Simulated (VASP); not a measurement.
# Bands of GeI₂ along high-symmetry lines under strain

GeI₂, trigonal, space group P3̄m1 (No. 164), with a = 4.130 Å and c = 6.790 Å. Calculated in VASP with the PBEsol functional (8 × 8 × 4 k-points). Changes of the cell edges count from the unstrained cell. Each panel has its zero at its own valence-band top.

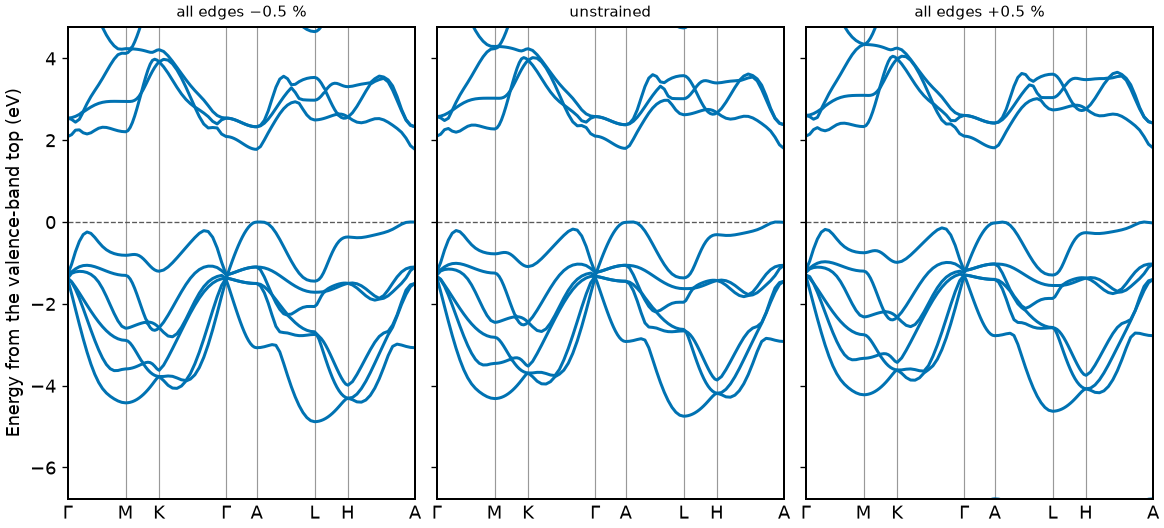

| cell | gap on the path (eV) | smallest vertical gap (eV) | valence top | conduction bottom |
| --- | --- | --- | --- | --- |
| all edges −0.5 % | 1.77 | 1.78 | between A and H (about 7 % of the way from A) | A |
| unstrained | 1.80 | 1.81 | between A and L (about 13 % of the way from A) | A |
| all edges +0.5 % | 1.81 | 1.84 | between A and H (about 13 % of the way from A) | A |

The gap on this path is largest at all edges +0.5 %, 1.81 eV, and smallest at all edges −0.5 %, 1.77 eV. Gaps from PBEsol tend to fall short of measured ones, often by a third or more. No spin–orbit coupling is included, which for I changes the bands noticeably.

Run times and hardware (VASP, SCF and bands, PBEsol, GeI2, 3 atoms, k-mesh 8×8×4, cutoff 410 eV): 3 runs, 30 to 42 s each, on 4 MPI ranks of Intel Xeon 6975P-C (Granite Rapids), shared host.
